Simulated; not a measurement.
# Tc of YbInCu4 (F-43m) from its phonons, part 2 of 2

Wanted: λ, ω_log and Tc of YbInCu4 (F-43m). The cell shown first is a relaxed one, from steps not shown here.

DFT PBEsol, scalar-relativistic, plane waves, PAW; PAW set soft_1.

So far, coupling constant λ: step 2 (coupling and resistivity: q 2×2×2, k 6×6×6, scattering 8×8×8) 0.275. Also log mean phonon energy ħω_log (meV): step 2 12.8.

## 3. Electron–phonon run: scattering mesh 12×12×12

The next rung changes the scattering mesh, which samples the Fermi surface.

input.yaml reads:

```yaml
crystal:
  lattice:
    - [0.0, 3.5520722312, 3.5520722312]
    - [3.5520722312, 0.0, 3.5520722312]
    - [3.5520722312, 3.5520722312, 0.0]
  atoms:
    - { symbol: Yb, position: [0.25, 0.25, 0.25] }
    - { symbol: In, position: [0.0, 0.0, 0.0] }
    - { symbol: Cu, position: [0.6254877182, 0.6254877182, 0.6254877182] }
    - { symbol: Cu, position: [0.1235368455, 0.6254877182, 0.6254877182] }
    - { symbol: Cu, position: [0.6254877182, 0.6254877182, 0.1235368455] }
    - { symbol: Cu, position: [0.6254877182, 0.1235368455, 0.6254877182] }
kpoints:
  mp_grid: { grid: [6, 6, 6] }
hamiltonian:
  xc: pbesol
  pseudopotentials: { kind: paw, paw: { folder: soft_1 }, xc_functional: pbe }
scf:
  occupations: { method: methfessel_paxton, width: 0.2 }
output:
  eigenvalues: true
phonons:
  method: dfpt
  qmesh: [2, 2, 2]
  temperatures: { t_max: 1000, t_step: 50 }
  qpath:
    path:
      - [[0.0, 0.0, 0.0], [-0.5, -0.5, 0.0], [-0.375, -0.375, 0.25]]
      - [[-0.375, 0.0, 0.375], [0.0, 0.0, 0.0], [0.0, 0.0, 0.5], [-0.5, -0.25, 0.25], [-0.5, -0.5, 0.0]]
    npoints: 10
  electrical_resistivity:
    mesh: [12, 12, 12]
    temperatures: [20.0, 50.0, 80.0, 100.0, 150.0, 200.0, 273.0, 300.0, 400.0, 500.0, 600.0, 800.0]
  superconductivity: { mesh: [12, 12, 12] }
```

Launch:

```sh
$ dft run input.yaml --threads 8 --pin off --max-ram 20480MiB --backend cpu --events-out ev --progress --plain --runs-dir out
```

Numbers of over 12 decimals in the logs are rounded to 6 here.

Output:

```text
[...]
Crystal: 6 atoms, lattice volume = 89.635 Å³
Basis set: ecut = 420 eV, 1807 PW (Γ), exchange–correlation on 72×72×72 points (8 copies of the dense FFT grid, shifted against one another)
Bands: 68, of which v1, the nominal top of the filled ones, is band 57 counted from 1 (56 counted from 0)
Symmetry: 24 space group operations
k-points: 16 of 216 (time reversal used)
[...]
SCF iter   1: F=—  HF=-45567.361872 eV  |F-HF|=—  |Δ(HF+E_count)|=         —  Δρ=3.55e-1  dr2=8.07e1  ethr=3.10e-3  ⟨swp⟩=5.7  Hψ=4580  notcnv=0
[...]
SCF iter  19: F=-45558.807067 eV  HF=-45558.807067 eV  |F-HF|=7.28e-12  |Δ(HF+E_count)|=  7.28e-12  S|Δr|=    0.00e0  Δρ=3.25e-8  dr2=1.30e-12  ethr=1.00e-12  ⟨swp⟩=6.1  Hψ=5302  notcnv=0
SCF 1 converged in 19 iterations: F = -45558.807067 eV  dr2 = 1.30e-12
[...]
NSCF: frozen V_eff on 16 k-points
[...]
SCF iter   1: F=—  HF=-45567.361872 eV  |F-HF|=—  |Δ(HF+E_count)|=         —  Δρ=3.55e-1  dr2=8.07e1  ethr=3.10e-3  ⟨swp⟩=5.7  Hψ=4580  notcnv=0
[...]
SCF iter  19: F=-45558.807067 eV  HF=-45558.807067 eV  |F-HF|=1.46e-11  |Δ(HF+E_count)|=    0.00e0  S|Δr|=    0.00e0  Δρ=3.25e-8  dr2=1.31e-12  ethr=1.00e-12  ⟨swp⟩=3.0  Hψ=2823  notcnv=0
SCF 2 converged in 19 iterations: F = -45558.807067 eV  dr2 = 1.31e-12
[...]
SCF converged after 19 iterations
[...]
Free energy (F): -45558.807067 eV
[...]
Internal energy: -45558.914521 eV  (E = F + TS)
E sigma→0 (E₀):  -45558.833931 eV
Entropy (-TS):   0.107454 eV (17.909 meV/atom)
Fermi energy:    15.972212 eV
[...]
--- Band table (eV; the first three rows and the last of 16) ---
  k-point 0: bands = [... 53 lower, 15.8143, 15.8143, 15.8143, 16.0391, 17.0074, 17.0074, 17.5631, 19.1313, ... 7 higher]
  k-point 1: bands = [... 53 lower, 15.7605, 15.8156, 15.8156, 16.0611, 17.1124, 17.1124, 18.0466, 19.3494, ... 7 higher]
  k-point 2: bands = [... 53 lower, 15.7677, 15.8505, 15.8505, 16.0543, 17.3625, 17.3625, 17.9911, 19.2754, ... 7 higher]
  k-point 15: bands = [... 53 lower, 15.7594, 15.7670, 15.7922, 16.2086, 17.5234, 18.3508, 18.8691, 19.4567, ... 7 higher]
[...]
ASR residual: 1.058e-5 → 0.000e0 eV/Å²; symmetrization residual: 2.528e-7 eV/Å²
  ASR residual per site (eV/Å²): 1.06e-5 4.29e-6 5.89e-6 5.89e-6 5.89e-6 5.89e-6
[...]
--- Phonons (arbitrary-q DFPT): 3 irreducible q on the 2×2×2 mesh ---
[...]
interpolated dispersion: 62 rows × 18 modes
[...]
--- Electrical resistivity: potentials and phonons of a 2×2×2 supercell ---
[...]
at the Fermi level of each mesh (of a tensor a third of its trace):
[...]
12×12×12                     2.0787              3.6750    0.1465    0.1726          13.262
          6×6×6                     1.8044              2.5912    0.0878    0.1359          13.343
          3×3×3                     5.0849              1.3364    0.0436    0.2039          13.681
  resistivity on the deck's mesh, µΩ·cm:
[...]
20.00     5.2212e-2              no     5.2212e-2     5.2212e-2     5.2212e-2       8.0740e-2         5.3076e-2
     50.00      1.0940e0              no      1.0940e0      1.0940e0      1.0940e0        1.3119e0          1.0761e0
     80.00      2.8837e0              no      2.8837e0      2.8837e0      2.8837e0        3.1879e0          2.8319e0
    100.00      4.1130e0              no      4.1130e0      4.1130e0      4.1130e0        4.4569e0          4.0407e0
    150.00      7.0094e0              no      7.0094e0      7.0094e0      7.0094e0        7.4979e0          6.8909e0
    200.00      9.6712e0              no      9.6712e0      9.6712e0      9.6712e0        1.0410e1          9.5076e0
    273.00      1.3314e1              no      1.3314e1      1.3314e1      1.3314e1        1.4611e1          1.3081e1
    300.00      1.4628e1              no      1.4628e1      1.4628e1      1.4628e1        1.6176e1          1.4369e1
    400.00      1.9479e1              no      1.9479e1      1.9479e1      1.9479e1        2.2129e1          1.9128e1
    500.00      2.4610e1              no      2.4610e1      2.4610e1      2.4610e1        2.8496e1          2.4160e1
    600.00      3.0127e1              no      3.0127e1      3.0127e1      3.0127e1        3.5327e1          2.9580e1
    800.00      4.2149e1              no      4.2149e1      4.2149e1      4.2149e1        5.0165e1          4.1454e1
[...]
vibrations of 8 cells: unjudged by the run; compare a larger repeat
[...]
--- Superconductivity: potentials and phonons of a 2×2×2 supercell ---
           mesh         λ    ħω_log (meV)  μ* declared at (meV)
       12×12×12    0.1465          13.262               15.402
          6×6×6    0.0878          13.343               15.572
          3×3×3    0.0436          13.681               15.573
  λ by the species' shares of the modes' patterns: Yb 0.0333, In 0.0293, Cu 0.0840
[...]
0.08      0.000         0.000    none_found    none_found    none_found    none_found     none_found
      0.10      0.000         0.000    none_found    none_found    none_found    none_found     none_found
      0.12      0.000         0.000    none_found    none_found    none_found    none_found     none_found
      0.13      0.000         0.000    none_found    none_found    none_found    none_found     none_found
      0.14          -             -    none_found    none_found    none_found    none_found     none_found
      0.16          -             -    none_found    none_found    none_found    none_found     none_found
      0.20          -             -    none_found    none_found    none_found    none_found     none_found
  none_found: no transition down to 0.1 K
[...]
vibrations of 8 cells: unjudged by the run; compare a larger repeat
[...]
```

The job ended after 7.8 min (8 threads of Arm Neoverse V1, shared host; peak memory 6.8 GiB; 58 min of CPU time).

This step gave:

```
resistivity at 300 K                 : 14.63 μΩ cm
coupling constant λ                  : 0.1465
density of states at the Fermi level : 2.079 states/eV a spin and cell
log mean phonon energy ħω_log        : 13.26 meV
transport coupling constant λ_tr     : 0.1726, 0.1726, 0.1726 (xx, yy, zz)
Drude plasma energy                  : 3.675, 3.675, 3.675 eV (xx, yy, zz)
resistivity times mean free path     : 13.91, 13.91, 13.91 × 10⁻¹⁶ Ω m² (xx, yy, zz)
second-moment phonon energy ħω₂      : 15.40 meV
```

An empty cell: under 1 mK by a formula, or no transition down to the floor of the Eliashberg search. Transition temperatures:

| μ* | McMillan Tc (K) | Allen–Dynes Tc (K) |
| --- | --- | --- |
| 0.08 | - | - |
| 0.1 | - | - |
| 0.12 | - | - |
| 0.13 | - | - |
| 0.14 | - | - |
| 0.16 | - | - |
| 0.2 | - | - |

The Eliashberg function α²F has structure finer than the step of the table below, so its rows give means over 2 meV, whole bins alone (the curve runs from 0.132 to 33.6 meV). Peaks (meV: height): α²F 8.8: 0.0902, 12.2: 0.0886, 13.0: 0.0908, 13.8: 0.131, 15.7: 0.123, 16.7: 0.0941, 17.2: 0.0744; α²F tr 8.8: 0.108, 11.2: 0.0947, 12.2: 0.109, 13.0: 0.109, 13.8: 0.169, 15.7: 0.150, 16.7: 0.111.

Eliashberg function α²F against phonon energy; means over each step:

| phonon energy (meV) | α²F | α²F tr |
| --- | --- | --- |
| 2 | 4.2e-4 | 3.1e-4 |
| 4 | 0.00291 | 0.00304 |
| 6 | 0.00883 | 0.00953 |
| 8 | 0.0422 | 0.0491 |
| 10 | 0.0203 | 0.0238 |
| 12 | 0.0725 | 0.0896 |
| 14 | 0.0808 | 0.0949 |
| 16 | 0.0895 | 0.103 |
| 18 | 0.0559 | 0.0670 |
| 20 | 0.0549 | 0.0707 |
| 22 | 0.0203 | 0.0259 |
| 24 | 0.0253 | 0.0344 |
| 26 | 0.0270 | 0.0241 |
| 28 | 0.00565 | 0.00489 |
| 30 | 0.0116 | 0.0126 |
| 32 | 0.00817 | 0.00880 |

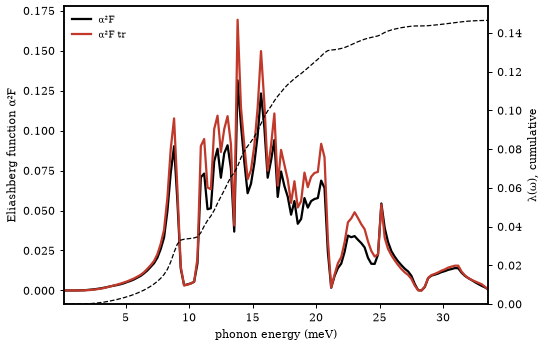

Eliashberg function α²F, plotted against phonon energy. The dashed line is the running λ.

The Eliashberg function α²F has structure finer than the step of the table below, so its rows give means over 2.5 meV, whole bins alone (the curve runs from 0.132 to 33.6 meV). Peaks (meV: height): α²F 13.03: 0.0908, 13.82: 0.131, 15.67: 0.123, 16.72: 0.0941; Yb 8.82: 0.052, 10.93: 0.0374, 12.77: 0.0137, 16.46: 0.0196; In 8.82: 0.0288, 13.03: 0.0232, 14.09: 0.0314, 15.67: 0.0384; Cu 12.24: 0.0684, 13.82: 0.106, 15.67: 0.0699, 20.41: 0.0553.

The Eliashberg function α²F by phonon energy; means over each step:

| phonon energy (meV) | α²F | Yb | In | Cu |
| --- | --- | --- | --- | --- |
| 2.5 | 8.9e-4 | 2.9e-4 | 2.1e-4 | 3.9e-4 |
| 5.0 | 0.00525 | 0.00195 | 0.00117 | 0.00211 |
| 7.5 | 0.0298 | 0.0151 | 0.00809 | 0.00657 |
| 10.0 | 0.0307 | 0.0167 | 0.00813 | 0.00589 |
| 12.5 | 0.0734 | 0.0110 | 0.0138 | 0.0486 |
| 15.0 | 0.0900 | 0.00957 | 0.0248 | 0.0556 |
| 17.5 | 0.0638 | 0.0124 | 0.0131 | 0.0383 |
| 20.0 | 0.0499 | 0.00562 | 0.00339 | 0.0409 |
| 22.5 | 0.0244 | 8.2e-4 | 5.9e-4 | 0.0230 |
| 25.0 | 0.0275 | 3.4e-4 | 3.6e-4 | 0.0267 |
| 27.5 | 0.00884 | 0 | 2.4e-5 | 0.00881 |
| 30.0 | 0.0114 | 0 | 0 | 0.0114 |

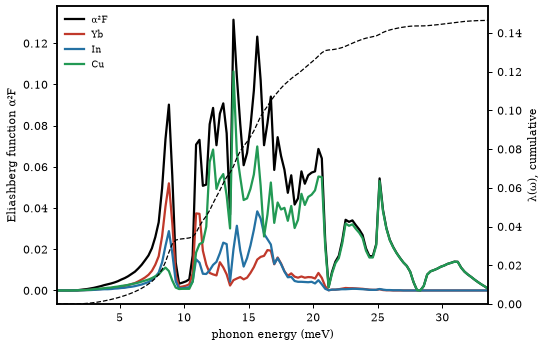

Eliashberg function α²F, plotted against phonon energy. The dashed line is the running λ.

## 4. Outcome

| Quantity | Value |
| --- | --- |
| meshes | q 2×2×2, k 6×6×6, scattering 12×12×12 |
| coupling constant λ | 0.146 |
| log mean phonon energy ħω_log | 13.3 meV |

In the last run (PBEsol, q 2×2×2, k 6×6×6, scattering 12×12×12), with λ = 0.15 and ħω_log = 13.3 meV, Tc at μ* = 0.13 is under 1 mK by the formulas. In that run Allen and Dynes's formula gives no transition above 0.05 K at μ* = 0.10 or more. By the run's own test λ is not converged in the fine mesh: it moves by 40 % between the two finest, and by up to 90 % in the other runs. The run's transport test calls it not converged in the mesh; ρ(300 K) moves by 45 % in the component that moves most. These meshes are coarse. Over the runs, λ takes the values 0.275 and 0.146, in the order shown. In this family the pairing and the mass enhancement may come from spin or valence fluctuations and not from phonons. μ* is a typed number, phonons are harmonic, and spin fluctuations are left out; with λ this near or under μ*(1 + 0.62 λ), the formulas give Tc only to its order of magnitude, or none.

[Logs are printed without paths, hosts, clocks, repeated set-up lines and the standing remarks that a program may print on its own settings, such as how far it seeks lower states.]

[Hosts, paths, dates, database ids (printed as entryN), source tags and the programs' standing remarks are cut or masked in the printed files.]
